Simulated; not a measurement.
# Na2WO4 (Fd-3m): Re_W, q = −1, part 2 of 2

How does the lattice of Na2WO4 (Fd-3m) respond to Re_W at charge −1, and which states lie at the filling edge? The model is a cell of 56 host atoms with 1 W taken out and 1 Re put in.

Plane-wave PAW DFT, PBEsol; relaxation and single points of a defect supercell at fixed charge in a uniform background.

So far: Starting point; Geometry, PBEsol.

## (2) Geometry, PBEsol (continued)

Level of this step: plane-wave PAW DFT, PBEsol; relaxation of all atoms of a defect supercell at fixed charge in a uniform background.

The steps of the relaxation:

| step | energy less that of the first step (eV) | largest force component (eV/Å) |
| --- | --- | --- |
| 1 | 0.0000 | 4.6521 |
| 2 | -0.9306 | 0.6619 |
| 3 | -0.9483 | 0.7786 |
| 4 | -1.0956 | 0.3065 |
| 5 | -1.5138 | 0.7286 |
| 6 | -1.6791 | 0.2917 |
| 7 | -1.7204 | 0.0478 |
| 8 | -1.7231 | 0.0350 |
| 9 | -1.7237 | 0.0069 |

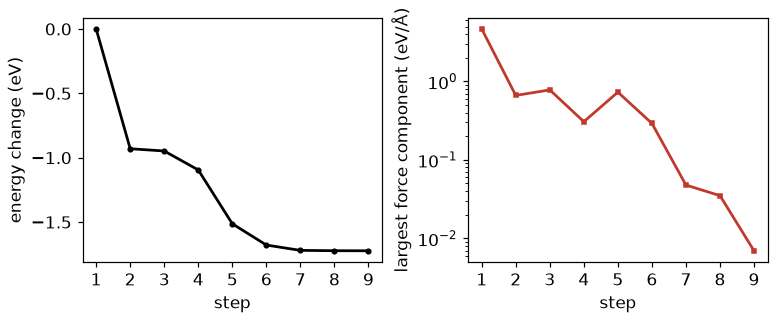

Energy and largest force along the relaxation.

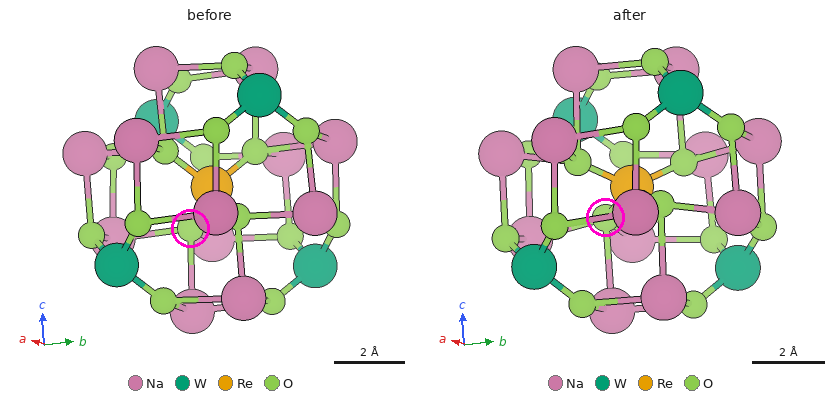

Before and after: the atoms that start within 5 Å of the centre. O53, which moves most, is ringed if it is among them.

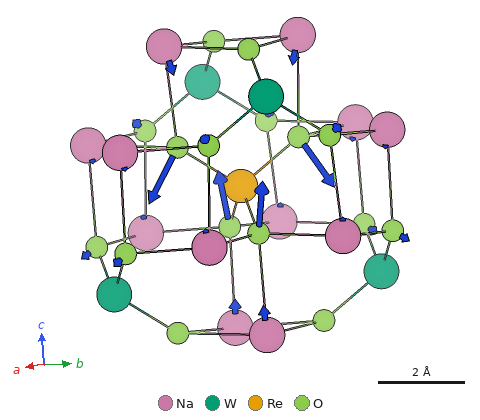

Displacements in the relaxation from the typed sites near the centre, exaggerated, the mean shift taken out; the longest in the cell stands for 0.41 Å.

The atoms that moved most (Å, from the sites as typed, ahead of the random displacement, the mean shift of all atoms taken out):

```csv
atom,dx,dy,dz,length
O53,-0.150,-0.151,0.350,0.410
O47,0.151,-0.150,-0.345,0.406
O52,0.150,0.150,0.345,0.405
O42,-0.149,0.150,-0.340,0.401
Na3,-0.021,0.022,-0.118,0.122
Na6,0.021,-0.021,-0.116,0.120
Na16,-0.021,-0.021,0.115,0.119
Na9,0.021,0.021,0.114,0.118
```

The largest force component ends at 0.0069 eV/Å, within the tolerance of 0.02 eV/Å. The energy fell by 1.72 eV, counted from the randomly displaced start.

Neighbours of Re24 at the end:

| atom | distance (Å) |
| --- | --- |
| O53 | 1.807 |
| O52 | 1.807 |
| O42 | 1.807 |
| O47 | 1.807 |
| Na3 | 3.655 |
| Na6 | 3.657 |
| Na16 | 3.661 |
| Na9 | 3.663 |

## (3) Levels and charges at this geometry

This run also reports how far each state near the gap is spread.

File qm1.point/input.yaml:

```yaml
crystal:
  checkpoint: "../qm1.relax_smeared.run"
  host: checkpoint
total_charge: -1
basis:
  ecutwfc: 420
  xc_grid: 2
hamiltonian:
  xc: pbesol
kpoints:
  mp_grid: { grid: [1, 1, 1] }
scf:
  occupations: { method: fermi_dirac, width: 0.01 }
  max_iter: 60
output:
  forces: true
  eigenvalues: true
  charged_corrections:
    epsilon: 2.87
    static_epsilon: 6.09
    defect_position: [0.5, 0.5, 0.5]
  eigenstates: { localisation: true }
  populations: true
  band_densities: [{ bands: [v1, v1] }, { bands: [c1, c1] }]
  write_density: true
  write_potential: true
  volumetric_format: npy
checkpoint:
  read: "../qm1.relax_smeared.run"
  write: "../qm1.point.run"
  compress: false
  write_wavefunctions: false
  write_every: 100000
```

On the command line:

```bash
dft run input.yaml --threads 4 --pin off --max-ram 6594MiB --backend cpu --events-out ev --progress --plain --runs-dir out
```

Numbers of over 12 decimals in the logs are rounded to 6 here.

Log:

```text
[...]
crystal.checkpoint: the structure is that of <dir>, a `relax` run, at its step 9: its result, under pbesol at a charge of -1 e; 56 atoms read, 0 with a starting moment; crystal.structure_sha256 for this input is
[...]
Crystal: 56 atoms, lattice volume = 755.835 Å³
Basis set: ecut = 420 eV, 14771 PW (Γ), exchange–correlation on 128×128×128 points (8 copies of the dense FFT grid, shifted against one another)
Bands: 281, of which v1, the nominal top of the filled ones, is band 225 counted from 1 (224 counted from 0)
Symmetry: 1 space group operations
[...]
k-points: 1
[...]
Stability of the state it starts from, as read at its close in the unpolarized treatment: not read negative (Ritz values of 1 − χ₀K, real part plus size of imaginary part, from 1.2 to 1.2, by its mixing steps under no symmetry)
[...]
SCF iter   1: F=—  HF=-124121.778785 eV  |F-HF|=—  |Δ(HF+E_count)|=         —  Δρ=1.94e-6  dr2=4.85e-8  ethr=3.41e-11  ⟨swp⟩=4.0  Hψ=445  notcnv=0
[...]
SCF iter   2: F=-124121.778785 eV  HF=-124121.778785 eV  |F-HF|=6.55e-10  |Δ(HF+E_count)|=   2.60e-9  Δρ=1.23e-6  dr2=2.13e-8  ethr=1.08e-11  ⟨swp⟩=7.0  Hψ=1403  notcnv=0
SCF 1 converged in 2 iterations: F = -124121.778785 eV  dr2 = 2.13e-8
[...]
SCF converged after 2 iterations
Free energy (F): -124121.778785 eV
[...]
Internal energy: -124121.778785 eV  (E = F + TS)
E sigma→0 (E₀):  -124121.778785 eV
Fermi energy:    8.836444 eV
[...]
--- Forces (eV/Å), atoms counted from 1 ---
  atom   1  Na     0.00080798    -0.00016875    -0.00032098
  atom   2  Na    -0.00064470     0.00108746    -0.00026479
  atom   3  Na     0.00116931    -0.00214409     0.00313383
  [... 2 atoms left out ...]
  atom   6  Na    -0.00008424     0.00123635     0.00144205
  [... 2 atoms left out ...]
  atom   9  Na    -0.00073327    -0.00109955    -0.00112915
  [... 6 atoms left out ...]
  atom  16  Na     0.00111960     0.00176255    -0.00095267
  [... 7 atoms left out ...]
  atom  24  Re     0.00345941    -0.00640380     0.00189196
  [... 1 atom left out ...]
  atom  26  O      0.00153245    -0.00086085    -0.00138278
  [... 15 atoms left out ...]
  atom  42  O     -0.00559169     0.00087382    -0.00496884
  [... 4 atoms left out ...]
  atom  47  O      0.00057584     0.00291348    -0.00364262
  [... 4 atoms left out ...]
  atom  52  O      0.00228195    -0.00068216     0.00300178
  atom  53  O     -0.00695333     0.00111651     0.00049145
  [... 3 atoms left out ...]
  max |Σ_I F_I| component: 9.90e-5 eV/Å
--- Charged-cell corrections in eV (Makov–Payne, q = -1.000 e, ε = 2.870 of the electrons, 6.090 with the ions) ---
[...]
E_corr1          = +0.781392  (monopole, q²α_M/2εL)
  F Makov-Payne    = n/a  (the rows are of the electrons' constant alone; dft place-levels tells what screens the charge)
[...]
--- Band table (eV) ---
[...]
--- Löwdin populations: 56 sites ---
  site symbol       q [e]
     0     Na      8.2777
     1     Na      8.2712
     2     Na      8.2750
  [... 2 atoms left out ...]
     5     Na      8.2751
  [... 2 atoms left out ...]
     8     Na      8.2749
  [... 6 atoms left out ...]
    15     Na      8.2749
  [... 7 atoms left out ...]
    23     Re     13.6115
  [... 1 atom left out ...]
    25      O      6.7483
  [... 15 atoms left out ...]
    41      O      6.7829
  [... 4 atoms left out ...]
    46      O      6.7828
  [... 4 atoms left out ...]
    51      O      6.7825
    52      O      6.7821
  [... 3 atoms left out ...]
  spilling = 0.004692 (of n_electrons = 450.000000)
--- Band densities, each state counted as filled ---
  window                                       electrons  max residual (eV)  cut levels
  bands: [v1, v1]                               2.000000             1.5e-9           0
  bands: [c1, c1]                               2.000000             2.8e-5           0
```

Wall time 3.9 s (4 threads of Arm Neoverse V2, shared host); peak memory 0.94 GiB.

From eigenstates.tsv, first k-point; energies on the run's zero. The participation number counts the atoms that a state is spread over, of 56; bands count from 0.

```csv
spin,band,energy (eV),occupation,participation,largest share on,share
both,219,4.346,2.00,20.0,O52,0.09
both,220,4.582,2.00,13.5,O42,0.13
both,221,4.772,2.00,6.2,O53,0.20
both,222,4.773,2.00,6.2,O42,0.20
both,223,4.995,2.00,5.0,O47,0.23
both,224,8.242,2.00,4.2,Re24,0.45
both,225,9.431,0.00,6.7,Re24,0.35
both,226,9.460,0.00,37.8,W22,0.07
both,227,9.507,0.00,11.3,W23,0.19
both,228,9.520,0.00,12.2,W21,0.18
both,229,9.526,0.00,10.5,W21,0.26
```

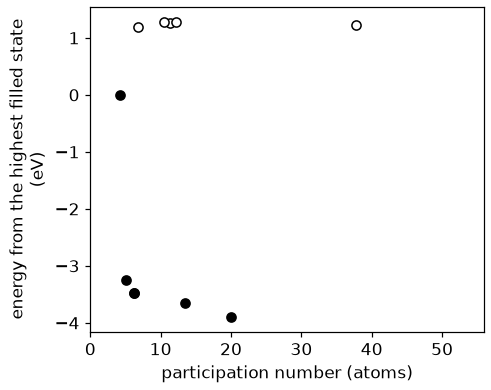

States next to the filling edge at the first k-point: energy against spread. Filled marks are occupied, open marks empty.

Under PBEsol at the zone centre alone, the highest filled state is spread over 4 of 56 atoms, and the lowest empty one, 1.19 eV above it, is spread over 7 of 56 atoms.

Valence electrons by atom (Löwdin), nearest atoms first, with the excess over far atoms of the same element, which can also hold differences between inequivalent host sites (the log counts sites from 0):

```
atom  distance from the centre (Å)  electrons  excess
Re24                          0.01     13.611       -
 O52                          1.80      6.782   0.043
 O42                          1.81      6.783   0.043
 O53                          1.81      6.782   0.042
 O47                          1.81      6.783   0.043
Na16                          3.66      8.275   0.004
 Na9                          3.66      8.275   0.004
 Na6                          3.66      8.275   0.004
```

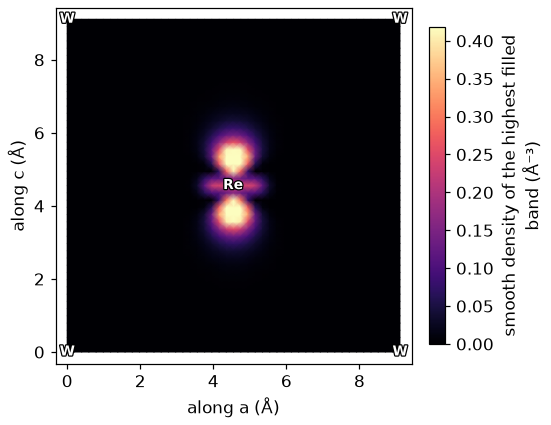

Smooth density of the highest filled band in the ac plane at fractional y = 0.500, through the centre, with atoms of W and Re within 0.45 Å of it.

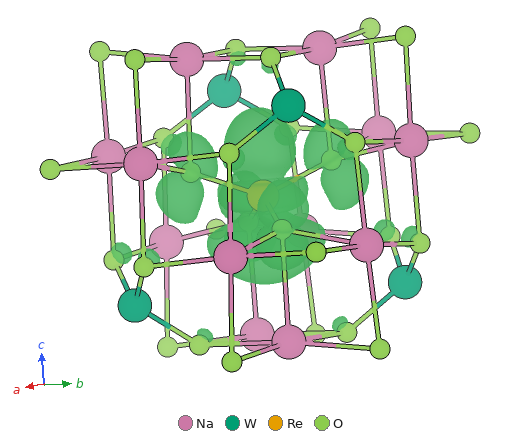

Surface of smooth density of the highest filled band = 0.019 Å⁻³, which holds about 70 % of the integral of its size. Atoms within 5.5 Å of the centre are drawn.

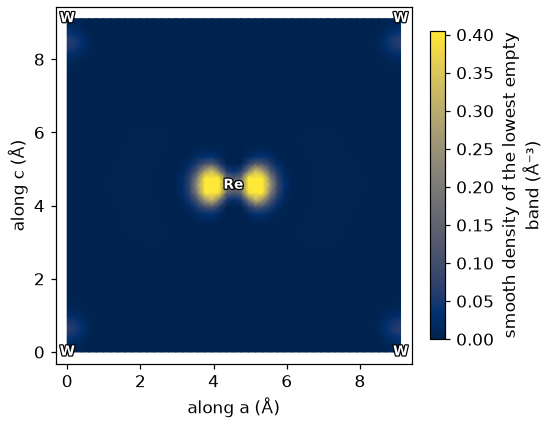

Smooth density of the lowest empty band in the ac plane at fractional y = 0.500, through the centre, with atoms of W and Re within 0.45 Å of it.

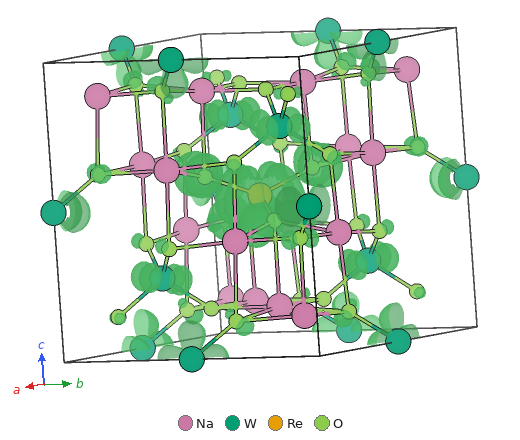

Surface of smooth density of the lowest empty band = 0.011 Å⁻³, which holds about 70 % of the integral of its size.

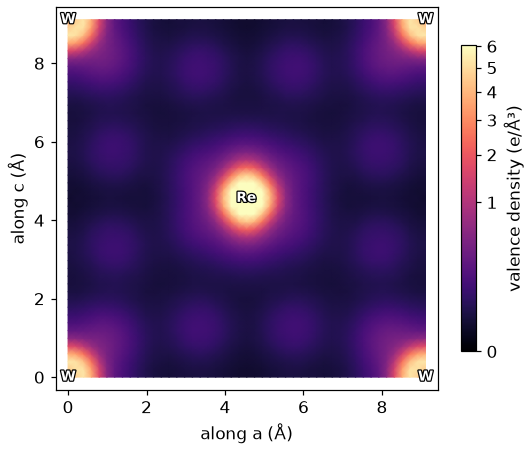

Valence density in the ac plane at fractional y = 0.500, through the centre, with atoms of W and Re within 0.45 Å of it. It is the smooth field of the valence electrons, not physical close to the nuclei. The colour scale is stretched toward low values.

From the caveats of place-levels on the PBEsol run of this state at the zone centre alone, each cut to its opening words:

- charge −1: how wide its charge is, is not read beside other atoms or cores, and a band state would take no correction
- charge −1: its only k-point is the zone centre, where a defect's energies can be off by tenths of an eV or more
- charge −1: a level lies in a band, but no band-filling correction could be formed, because of charge -2: the change also turns a spin, or the two runs' moments point [...]
- charge −1: its alignment with the host at atomic sites is doubtful: the mean over the far sites moves by -0.0844 eV from their farther parts to their nearer, more than [...]
- charge −1: its displacements don't fall off away from the defect: farther atoms stand 0.026 Å off the host's places

## (4) Summary of results

```yaml
charge: −1
total_moment: none, the run has no spin polarisation
energy_gained_in_the_first_finished_relaxation_of_this_state_as_set_up: 1.72 eV, from the randomly displaced start
largest_displacement_from_the_ideal_sites: 0.41 Å
neighbours_of_re24: O 1.81, O 1.81, O 1.81, O 1.81, Na 3.66, Na 3.66, Na 3.66, Na 3.66 Å
correction_by_place_levels_image_charge_and_alignment_pbesol: 0.33 eV
move_of_re24_off_its_site: 0.00 Å
highest_filled_state_at_the_first_k_point: spread over 4 of 56 atoms
lowest_empty_state_at_the_first_k_point: 1.19 eV above it, spread over 7 of 56 atoms
```

What this shows: At charge −1 the cell relaxes by 1.72 eV from its start (a figure that depends in part on that start) in its first finished relaxation; after the last one (PBEsol) atoms stand up to 0.41 Å from the ideal sites; at the first k-point the highest filled state is spread over 4 of 56 atoms and the lowest empty one lies 1.19 eV above it. place-levels (PBEsol) holds charge −1 at 0 μB (lowest) and 2 μB (0.28 eV over the lowest), and puts (0/−1) at 4.54 eV and (−1/−2) at 5.94 eV above the valence top, with a gap of 4.98 eV. The energy fell by 1.724 eV from the randomly displaced start; against the sites as typed, O53 ends farthest off, by 0.41 Å, once the mean shift is taken out. Fixed occupations did not converge here, and a width of 0.01 eV did. Keep in mind: sampling at the zone centre alone can move energies of charged and open-shell states by tenths of an eV or more in cells of this size; PBEsol makes the gap too small and tends to spread out bound carriers; spin–orbit coupling, which can matter with heavy atoms, is left out.

[Logs are printed without paths, hosts, clocks, repeated set-up lines and the standing remarks that a program may print on its own settings, such as how far it seeks lower states.]

[Hosts, paths, dates, database ids (printed as entryN), source tags and the programs' standing remarks are cut or masked in the printed files.]

[A defect's name tells the site on which it was built; relaxed atoms can leave that site.]

[For some hosts the program warned that the k-mesh of the response run may be too coarse for force constants and the static dielectric constant; such warnings are not shown here.]
